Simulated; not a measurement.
# C9H10O: a spread of methods and bases

Aim: run C9H10O under a spread of inputs, and see what each costs and gives.

Computed with an electronic-structure code, Gaussian basis. Level: the settings change from run to run.

1 further run of the same task is left out (it didn't finish).

## Step 1: The relaxed structure

An earlier PBE0-D4 in a triple-zeta def2 set relaxation fixed the geometry.

SMILES `c1ccc2c(c1)CCOC2`, 20 atoms, charge 0, spin multiplicity 1.

Atoms are counted from 1 here; the program's logs count them from 0.

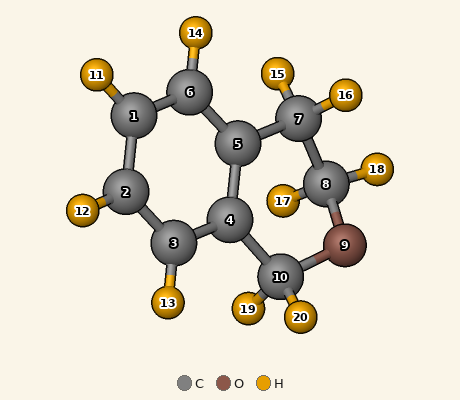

The geometry (carbon grey, oxygen brown, hydrogen amber); atoms are numbered from 1 in the order of the file.

## Step 2: PBE0-DH/aug-pcseg-2

Options: charge -1, multiplicity 2, atoms shaken by 0.15 Å, finite nuclei, high accuracy.

Input file in.yaml:

```yaml
crystal:
  periodic: [false, false, false]
  atoms:
    - {symbol: C, position_ang: [1.914064, 0.255198, 1.924196]}
    - {symbol: C, position_ang: [1.537456, -0.906830, 2.087726]}
    - {symbol: C, position_ang: [0.294183, -1.136749, 1.654811]}
    - {symbol: C, position_ang: [0.030397, -0.823408, 0.291888]}
    - {symbol: C, position_ang: [0.580655, 0.493378, -0.108501]}
    - {symbol: C, position_ang: [1.448161, 1.087814, 0.673115]}
    - {symbol: C, position_ang: [-0.263256, 1.341575, -1.429838]}
    - {symbol: C, position_ang: [-1.569083, 0.792064, -1.863791]}
    - {symbol: O, position_ang: [-1.386099, -0.867852, -1.940776]}
    - {symbol: C, position_ang: [-1.181553, -1.546839, -0.755939]}
    - {symbol: H, position_ang: [2.539707, 0.609539, 2.612888]}
    - {symbol: H, position_ang: [1.781016, -1.294721, 2.856968]}
    - {symbol: H, position_ang: [0.007230, -2.513849, 1.793520]}
    - {symbol: H, position_ang: [1.715257, 2.259933, 0.331578]}
    - {symbol: H, position_ang: [-0.501411, 2.428589, -0.890819]}
    - {symbol: H, position_ang: [0.611666, 1.515916, -2.431999]}
    - {symbol: H, position_ang: [-2.128641, 0.901511, -1.110637]}
    - {symbol: H, position_ang: [-1.980732, 0.964990, -2.974470]}
    - {symbol: H, position_ang: [-2.161860, -1.462065, -0.176533]}
    - {symbol: H, position_ang: [-0.695997, -2.368050, -0.732035]}
basis:
  gaussian: {orbitals: aug-pcseg-2, nuclear_model: gaussian}
total_charge: -1
magnetization: {spin_polarized: true, initial_magnetization: 1}
hamiltonian: {xc: {name: PBE0-DH}}
accuracy: high
output: {forces: true}
```

Command:

```sh
$ dft run in.yaml --threads 4 --pin off --events-out ev --progress --plain --max-ram 66560MiB --backend cuda --devices 0, --max-vram 37GiB
```

Standard output, cut to the lines that bear on the results:

```text
Functional definition: PBE0-DH
  name "PBE0-DH"
  cite "Brémond & Adamo, J. Chem. Phys. 135, 024106 (2011) doi:10.1063/1.3604569"
  cite "Perdew, Burke & Ernzerhof, Phys. Rev. Lett. 77, 3865 (1996) doi:10.1103/PhysRevLett.77.3865"
[...]
10090 factors; integrals over basis functions are off by at most 4.7e-9 eV
[...]
mean field -11515.41332498 eV, -423.1836342656 hartree, gradient 3.3e-8 eV, S^2 0.750259; 12 other end points of the search recorded, 2 dependent functions left out
10 core orbitals not correlated: weight in the atoms' cores, before any rotation towards them, 1.000 or more for the frozen orbitals, at most 0.000 for the correlated occupied ones
reference -11515.41332716 eV, -423.1836343455 hartree; 27, 26 occupied and 651, 652 virtual orbitals, 10090 factors
second order -58.19906697 eV of doubles, -0.00000000 eV of singles
[...]
Total energy: -11522.68821053 eV, -423.4509813783 hartree
Atom 0 at     1.914064     0.255198     1.924196 Å, force     1.874397     9.611209    -7.014871 eV/Å
Atom 1 at     1.537456    -0.906830     2.087726 Å, force    -4.854745    -0.309162    -4.574636 eV/Å
Atom 2 at     0.294183    -1.136749     1.654811 Å, force    -4.050429    -8.825006    -5.254892 eV/Å
Atom 3 at     0.030397    -0.823408     0.291888 Å, force    -1.955872     3.048297    -1.051976 eV/Å
Atom 4 at     0.580655     0.493378    -0.108501 Å, force    -5.364538    -2.641663    -3.536442 eV/Å
Atom 5 at     1.448161     1.087814     0.673115 Å, force     2.893606     3.091382     3.020926 eV/Å
Atom 6 at    -0.263256     1.341575    -1.429838 Å, force     4.643186     2.154918     0.166044 eV/Å
Atom 7 at    -1.569083     0.792064    -1.863791 Å, force     4.984046    -5.011578    -6.693176 eV/Å
Atom 8 at    -1.386099    -0.867852    -1.940776 Å, force     0.456751     1.923313    -0.675276 eV/Å
Atom 9 at    -1.181553    -1.546839    -0.755939 Å, force    -2.371142     9.354865     3.754355 eV/Å
Atom 10 at     2.539707     0.609539     2.612888 Å, force     2.954881     2.140481     1.992609 eV/Å
Atom 11 at     1.781016    -1.294721     2.856968 Å, force     3.582175    -5.567721     9.600988 eV/Å
Atom 12 at     0.007230    -2.513849     1.793520 Å, force     0.248154     3.989097    -0.005012 eV/Å
Atom 13 at     1.715257     2.259933     0.331578 Å, force    -0.314766    -3.479574     1.703332 eV/Å
Atom 14 at    -0.501411     2.428589    -0.890819 Å, force     0.843777    -2.614284    -1.635190 eV/Å
Atom 15 at     0.611666     1.515916    -2.431999 Å, force    -2.928057    -0.494518     3.364586 eV/Å
Atom 16 at    -2.128641     0.901511    -1.110637 Å, force    -5.421016     0.898873     5.203126 eV/Å
Atom 17 at    -1.980732     0.964990    -2.974470 Å, force     1.042325    -0.066504     3.102559 eV/Å
Atom 18 at    -2.161860    -1.462065    -0.176533 Å, force     1.401010    -0.862007    -0.226242 eV/Å
Atom 19 at    -0.695997    -2.368050    -0.732035 Å, force     2.336256    -6.340416    -1.240816 eV/Å
Dipole moment:     1.076371    -1.577309    -0.353659 e Å
```

Wall time 1.9 min (1 × H100 (card shared with other runs) with 4 threads of AMD EPYC 7R13, shared host); peak host memory 25 GiB.

Largest force 12.046 eV/Å, ⟨S²⟩ 0.750.

## Step 3: SVWN5/aug-cc-pVTZ

Input file in.yaml:

```yaml
crystal:
  periodic: [false, false, false]
  atoms:
    - {symbol: C, position_ang: [1.827639, 0.430202, 1.815914]}
    - {symbol: C, position_ang: [1.361830, -0.847181, 2.098195]}
    - {symbol: C, position_ang: [0.397426, -1.418091, 1.287157]}
    - {symbol: C, position_ang: [-0.109133, -0.730032, 0.190140]}
    - {symbol: C, position_ang: [0.353059, 0.552514, -0.094214]}
    - {symbol: C, position_ang: [1.322959, 1.119218, 0.727424]}
    - {symbol: C, position_ang: [-0.197128, 1.294058, -1.279219]}
    - {symbol: C, position_ang: [-1.504966, 0.679800, -1.733265]}
    - {symbol: O, position_ang: [-1.361331, -0.712040, -1.899091]}
    - {symbol: C, position_ang: [-1.172852, -1.359575, -0.668349]}
    - {symbol: H, position_ang: [2.582582, 0.887279, 2.445287]}
    - {symbol: H, position_ang: [1.752760, -1.396347, 2.947020]}
    - {symbol: H, position_ang: [0.033559, -2.418530, 1.502706]}
    - {symbol: H, position_ang: [1.682379, 2.119746, 0.506827]}
    - {symbol: H, position_ang: [-0.340879, 2.350476, -1.031835]}
    - {symbol: H, position_ang: [0.521831, 1.255089, -2.105320]}
    - {symbol: H, position_ang: [-2.300519, 0.891301, -1.001664]}
    - {symbol: H, position_ang: [-1.819366, 1.079448, -2.698912]}
    - {symbol: H, position_ang: [-2.123250, -1.383612, -0.108554]}
    - {symbol: H, position_ang: [-0.906610, -2.393714, -0.900256]}
basis:
  gaussian: {orbitals: aug-cc-pVTZ}
hamiltonian: {xc: {name: SVWN5}}
output: {forces: true}
```

The command is unchanged.

Standard output, cut to the lines that bear on the results:

```text
Functional definition: SVWN5
  name "SVWN5"
  cite "Dirac, Proc. Camb. Phil. Soc. 26, 376 (1930) doi:10.1017/S0305004100016108"
  cite "Slater, Phys. Rev. 81, 385 (1951) doi:10.1103/PhysRev.81.385"
  cite "Vosko, Wilk & Nusair, Can. J. Phys. 58, 1200 (1980) doi:10.1139/p80-159"
[...]
2632 factors; their error is unknown
[...]
mean field -11445.46745702 eV, -420.6131710289 hartree, gradient 2.4e-5 eV, S^2 0.000000; 0 other end points of the search recorded, 0 dependent functions left out
[...]
reference -11445.46754140 eV, -420.6131741300 hartree; 36, 36 occupied and 654, 654 virtual orbitals, 2632 factors
Total energy: -11445.46754140 eV, -420.6131741300 hartree
Atom 0 at     1.827639     0.430202     1.815914 Å, force    -0.267659    -0.169876    -0.215414 eV/Å
Atom 1 at     1.361830    -0.847181     2.098195 Å, force    -0.131321     0.202349    -0.297360 eV/Å
[...]
Atom 10 at     2.582582     0.887279     2.445287 Å, force     0.221548     0.134683     0.187150 eV/Å
Atom 11 at     1.752760    -1.396347     2.947020 Å, force     0.117736    -0.162854     0.249889 eV/Å
Atom 12 at     0.033559    -2.418530     1.502706 Å, force    -0.123211    -0.307342     0.055417 eV/Å
Atom 13 at     1.682379     2.119746     0.506827 Å, force     0.097127     0.308666    -0.082390 eV/Å
Atom 14 at    -0.340879     2.350476    -1.031835 Å, force    -0.024673     0.288418     0.078259 eV/Å
Atom 15 at     0.521831     1.255089    -2.105320 Å, force     0.181193    -0.015069    -0.222541 eV/Å
Atom 16 at    -2.300519     0.891301    -1.001664 Å, force    -0.226505     0.037603     0.242664 eV/Å
Atom 17 at    -1.819366     1.079448    -2.698912 Å, force    -0.088676     0.101923    -0.272436 eV/Å
Atom 18 at    -2.123250    -1.383612    -0.108554 Å, force    -0.287458     0.010080     0.179709 eV/Å
Atom 19 at    -0.906610    -2.393714    -0.900256 Å, force     0.079508    -0.301893    -0.058923 eV/Å
Dipole moment:    -0.016919     0.157161     0.138413 e Å
```

It took 4.8 s on 1 × H100 (card shared with other runs) with 4 threads of AMD EPYC 7R13, shared host.

Largest force 0.642 eV/Å, dipole 1.01 D.

## Step 4: BLYP/cc-pVTZ-DK

This run has charge -1, multiplicity 2, restricted open-shell orbitals, coordinates scaled by 0.92.

Input file in.yaml:

```yaml
crystal:
  periodic: [false, false, false]
  atoms:
    - {symbol: C, position_ang: [1.681428, 0.395786, 1.670641]}
    - {symbol: C, position_ang: [1.252883, -0.779406, 1.930340]}
    - {symbol: C, position_ang: [0.365632, -1.304644, 1.184185]}
    - {symbol: C, position_ang: [-0.100402, -0.671629, 0.174929]}
    - {symbol: C, position_ang: [0.324814, 0.508313, -0.086677]}
    - {symbol: C, position_ang: [1.217122, 1.029681, 0.669230]}
    - {symbol: C, position_ang: [-0.181357, 1.190534, -1.176881]}
    - {symbol: C, position_ang: [-1.384568, 0.625416, -1.594604]}
    - {symbol: O, position_ang: [-1.252425, -0.655076, -1.747164]}
    - {symbol: C, position_ang: [-1.079024, -1.250809, -0.614881]}
    - {symbol: H, position_ang: [2.375975, 0.816296, 2.249664]}
    - {symbol: H, position_ang: [1.612539, -1.284639, 2.711259]}
    - {symbol: H, position_ang: [0.030875, -2.225048, 1.382489]}
    - {symbol: H, position_ang: [1.547789, 1.950166, 0.466281]}
    - {symbol: H, position_ang: [-0.313609, 2.162438, -0.949288]}
    - {symbol: H, position_ang: [0.480085, 1.154682, -1.936895]}
    - {symbol: H, position_ang: [-2.116478, 0.819997, -0.921531]}
    - {symbol: H, position_ang: [-1.673816, 0.993092, -2.482999]}
    - {symbol: H, position_ang: [-1.953390, -1.272923, -0.099870]}
    - {symbol: H, position_ang: [-0.834081, -2.202217, -0.828235]}
basis:
  gaussian: {orbitals: cc-pVTZ-DK}
total_charge: -1
magnetization: {spin_polarized: false, initial_magnetization: 1}
hamiltonian: {xc: {name: BLYP}}
```

The command is unchanged.

Standard output, cut to the lines that bear on the results:

```text
Functional definition: BLYP
  name "BLYP"
  cite "Becke, Phys. Rev. A 38, 3098 (1988) doi:10.1103/PhysRevA.38.3098"
  cite "Lee, Yang & Parr, Phys. Rev. B 37, 785 (1988) doi:10.1103/PhysRevB.37.785"
[...]
2252 factors; their error is unknown
[...]
mean field -11538.50403859 eV, -424.0322023394 hartree, gradient 5.5e-6 eV, S^2 0.750000; 12 other end points of the search recorded, 0 dependent functions left out
reference -11538.50447824 eV, -424.0322184962 hartree; 37, 36 occupied and 403, 404 virtual orbitals, 2252 factors
Total energy: -11538.50447824 eV, -424.0322184962 hartree
Relativity: scalar
```

Wall time 22 s (1 × H100 (card shared with other runs) with 4 threads of AMD EPYC 7R13, shared host).

## Step 5: B3LYP5/ANO-RCC-VTZP

Options: atoms shaken by 0.03 Å, density fitting with cc-pVTZ-jkfit, relativity set to none, high accuracy, the search for lower states set to full.

Input file in.yaml:

```yaml
crystal:
  periodic: [false, false, false]
  atoms:
    - {symbol: C, position_ang: [1.810280, 0.426532, 1.769116]}
    - {symbol: C, position_ang: [1.288338, -0.824348, 2.057635]}
    - {symbol: C, position_ang: [0.368298, -1.407347, 1.349187]}
    - {symbol: C, position_ang: [-0.072841, -0.803161, 0.231287]}
    - {symbol: C, position_ang: [0.370533, 0.593400, -0.021808]}
    - {symbol: C, position_ang: [1.340237, 1.100928, 0.727497]}
    - {symbol: C, position_ang: [-0.198160, 1.279459, -1.278795]}
    - {symbol: C, position_ang: [-1.508679, 0.664360, -1.760692]}
    - {symbol: O, position_ang: [-1.387990, -0.745547, -1.905103]}
    - {symbol: C, position_ang: [-1.110790, -1.381632, -0.631661]}
    - {symbol: H, position_ang: [2.596605, 0.833288, 2.414158]}
    - {symbol: H, position_ang: [1.773081, -1.461967, 2.924731]}
    - {symbol: H, position_ang: [0.022311, -2.345160, 1.541359]}
    - {symbol: H, position_ang: [1.673827, 2.088805, 0.519320]}
    - {symbol: H, position_ang: [-0.312296, 2.345430, -1.034740]}
    - {symbol: H, position_ang: [0.531792, 1.271272, -2.094278]}
    - {symbol: H, position_ang: [-2.324147, 0.918685, -1.002743]}
    - {symbol: H, position_ang: [-1.819536, 1.100830, -2.733555]}
    - {symbol: H, position_ang: [-2.128425, -1.377859, -0.092221]}
    - {symbol: H, position_ang: [-0.943718, -2.368460, -0.902136]}
basis:
  gaussian: {orbitals: ANO-RCC-VTZP, fitting: {mean_field: cc-pVTZ-jkfit}}
hamiltonian: {xc: {name: B3LYP5}, pseudopotentials: {relativity: none}}
accuracy: high
scf: {lower_state_search: full}
```

The command is unchanged.

Standard output, cut to the lines that bear on the results:

```text
Functional definition: B3LYP5
  name "B3LYP5"
  cite "Stephens, Devlin, Chabalowski & Frisch, J. Phys. Chem. 98, 11623 (1994) doi:10.1021/j100096a001"
  cite "Becke, Phys. Rev. A 38, 3098 (1988) doi:10.1103/PhysRevA.38.3098"
  cite "Lee, Yang & Parr, Phys. Rev. B 37, 785 (1988) doi:10.1103/PhysRevB.37.785"
  cite "Vosko, Wilk & Nusair, Can. J. Phys. 58, 1200 (1980) doi:10.1139/p80-159"
[...]
1090 factors; integrals over basis functions are off by at most 4.0e-1 eV
[...]
mean field -11539.00754775 eV, -424.0507059594 hartree, gradient 4.0e-8 eV, S^2 0.000000; 0 other end points of the search recorded, 0 dependent functions left out
reference -11539.00760925 eV, -424.0507082196 hartree; 36, 36 occupied and 404, 404 virtual orbitals, 1090 factors
WARN: the results are in doubt because the basis set is contracted for relativity, which is off
Total energy: -11539.00760925 eV, -424.0507082196 hartree
In doubt: the basis set is contracted for relativity, which is off
```

Wall time 15 s (1 × H100 (card shared with other runs) with 4 threads of AMD EPYC 7R13, shared host).

## Step 6: PBEsol/6-31G

Input file in.yaml:

```yaml
crystal:
  periodic: [false, false, false]
  atoms:
    - {symbol: C, position_ang: [1.827639, 0.430202, 1.815914]}
    - {symbol: C, position_ang: [1.361830, -0.847181, 2.098195]}
    - {symbol: C, position_ang: [0.397426, -1.418091, 1.287157]}
    - {symbol: C, position_ang: [-0.109133, -0.730032, 0.190140]}
    - {symbol: C, position_ang: [0.353059, 0.552514, -0.094214]}
    - {symbol: C, position_ang: [1.322959, 1.119218, 0.727424]}
    - {symbol: C, position_ang: [-0.197128, 1.294058, -1.279219]}
    - {symbol: C, position_ang: [-1.504966, 0.679800, -1.733265]}
    - {symbol: O, position_ang: [-1.361331, -0.712040, -1.899091]}
    - {symbol: C, position_ang: [-1.172852, -1.359575, -0.668349]}
    - {symbol: H, position_ang: [2.582582, 0.887279, 2.445287]}
    - {symbol: H, position_ang: [1.752760, -1.396347, 2.947020]}
    - {symbol: H, position_ang: [0.033559, -2.418530, 1.502706]}
    - {symbol: H, position_ang: [1.682379, 2.119746, 0.506827]}
    - {symbol: H, position_ang: [-0.340879, 2.350476, -1.031835]}
    - {symbol: H, position_ang: [0.521831, 1.255089, -2.105320]}
    - {symbol: H, position_ang: [-2.300519, 0.891301, -1.001664]}
    - {symbol: H, position_ang: [-1.819366, 1.079448, -2.698912]}
    - {symbol: H, position_ang: [-2.123250, -1.383612, -0.108554]}
    - {symbol: H, position_ang: [-0.906610, -2.393714, -0.900256]}
basis:
  gaussian: {orbitals: 6-31G}
hamiltonian: {xc: {name: PBEsol}}
output: {forces: true}
```

Command:

```sh
$ dft run in.yaml --threads 4 --pin off --events-out ev --progress --plain --max-ram 66560MiB --backend cpu
```

Standard output:

```text
Functional definition: PBEsol
  name "PBEsol"
  cite "Perdew et al., Phys. Rev. Lett. 100, 136406 (2008) doi:10.1103/PhysRevLett.100.136406"
  cite "Perdew, Burke & Ernzerhof, Phys. Rev. Lett. 77, 3865 (1996) doi:10.1103/PhysRevLett.77.3865"
  parent pbesol
  exchange = pbesol_x
  correlation = pbesol_c
1538 factors; integrals over basis functions are off by at most 2.0e-4 eV
mean field evaluation 1: about -11466.1047 eV, gradient 6.7e1 eV
mean field evaluation 2: about -11458.2557 eV, gradient 8.8e1 eV
mean field evaluation 4: about -11477.8743 eV, gradient 7.1e0 eV
mean field evaluation 8: about -11477.9357 eV, gradient 1.9e-1 eV
mean field evaluation 16: about -11477.9358 eV, gradient 2.5e-4 eV
mean field -11477.93578347 eV, -421.8063600181 hartree, gradient 4.0e-5 eV, S^2 0.000000; 0 other end points of the search recorded, 0 dependent functions left out
the calculation of the forces begins
reference -11477.93581152 eV, -421.8063610490 hartree; 36, 36 occupied and 74, 74 virtual orbitals, 1538 factors
Total energy: -11477.93581152 eV, -421.8063610490 hartree
Atom 0 at     1.827639     0.430202     1.815914 Å, force     0.279216     0.140386     0.240074 eV/Å
Atom 1 at     1.361830    -0.847181     2.098195 Å, force     0.152350    -0.175849     0.322113 eV/Å
Atom 2 at     0.397426    -1.418091     1.287157 Å, force    -0.145486    -0.343593     0.060588 eV/Å
Atom 3 at    -0.109133    -0.730032     0.190140 Å, force    -0.331502    -0.333566    -0.198350 eV/Å
Atom 4 at     0.353059     0.552514    -0.094214 Å, force    -0.108513     0.341765    -0.328682 eV/Å
Atom 5 at     1.322959     1.119218     0.727424 Å, force     0.128252     0.354248    -0.079827 eV/Å
Atom 6 at    -0.197128     1.294058    -1.279219 Å, force    -0.035305    -0.083425     0.117306 eV/Å
Atom 7 at    -1.504966     0.679800    -1.733265 Å, force    -0.098537     1.063539    -0.059197 eV/Å
Atom 8 at    -1.361331    -0.712040    -1.899091 Å, force    -0.008300    -0.748446    -1.409714 eV/Å
Atom 9 at    -1.172852    -1.359575    -0.668349 Å, force     0.304720    -0.480463     0.862925 eV/Å
Atom 10 at     2.582582     0.887279     2.445287 Å, force     0.308824     0.188424     0.260491 eV/Å
Atom 11 at     1.752760    -1.396347     2.947020 Å, force     0.163585    -0.226762     0.348977 eV/Å
Atom 12 at     0.033559    -2.418530     1.502706 Å, force    -0.161067    -0.417987     0.084272 eV/Å
Atom 13 at     1.682379     2.119746     0.506827 Å, force     0.137965     0.416589    -0.104685 eV/Å
Atom 14 at    -0.340879     2.350476    -1.031835 Å, force    -0.046459     0.468341     0.083223 eV/Å
Atom 15 at     0.521831     1.255089    -2.105320 Å, force     0.290670    -0.009729    -0.373535 eV/Å
Atom 16 at    -2.300519     0.891301    -1.001664 Å, force    -0.346513     0.151353     0.350699 eV/Å
Atom 17 at    -1.819366     1.079448    -2.698912 Å, force    -0.132720     0.155238    -0.374998 eV/Å
Atom 18 at    -2.123250    -1.383612    -0.108554 Å, force    -0.429028    -0.031224     0.301741 eV/Å
Atom 19 at    -0.906610    -2.393714    -0.900256 Å, force     0.077849    -0.428839    -0.103420 eV/Å
Dipole moment:     0.008445     0.179492     0.206729 e Å
```

Wall time 2.1 s (4 threads of AMD EPYC 7R13, shared host).

Largest force 1.596 eV/Å, dipole 1.32 D.

## Step 7: r2SCAN50/STO-3G

Options: charge +1, multiplicity 2, D3(BJ) dispersion.

Edit in.yaml of step 6 so:

```diff
@@ -24,4 +24,5 @@
 basis:
-  gaussian: {orbitals: 6-31G}
-hamiltonian: {xc: {name: PBEsol}}
-output: {forces: true}
+  gaussian: {orbitals: STO-3G}
+total_charge: 1
+magnetization: {spin_polarized: true, initial_magnetization: 1}
+hamiltonian: {xc: {name: r2SCAN50}, dispersion: d3bj}
```

The command is unchanged.

Standard output, cut to the lines that bear on the results:

```text
Warning: the engine holds no damping parameters fitted to this dispersion correction and functional, so the run takes those fitted to r2scan50 beside the three-body term, which d3bj leaves out (hamiltonian.dispersion, under Limitations)
Functional definition: r2SCAN50
  name "r2SCAN50"
  cite "Bursch, Neugebauer, Ehlert & Grimme, J. Chem. Phys. 156, 134105 (2022) doi:10.1063/5.0086040"
  cite "Furness, Kaplan, Ning, Perdew & Sun, J. Phys. Chem. Lett. 11, 8208 (2020) doi:10.1021/acs.jpclett.0c02405"
  cite "Furness, Kaplan, Ning, Perdew & Sun, J. Phys. Chem. Lett. 11, 9248 (2020) doi:10.1021/acs.jpclett.0c03077"
  parent r2scan
[...]
868 factors; integrals over basis functions are off by at most 4.3e-5 eV
[...]
mean field -11386.32311850 eV, -418.4396566779 hartree, gradient 2.6e-5 eV, S^2 0.757358; 6 other end points of the search recorded, 0 dependent functions left out
reference -11386.32312362 eV, -418.4396568659 hartree; 36, 35 occupied and 24, 25 virtual orbitals, 868 factors
Total energy: -11386.54420070 eV, -418.4477812988 hartree
```

Wall time 7 s (4 threads of AMD EPYC 7R13, shared host).

⟨S²⟩ 0.757.

[end of part 1 of 2]
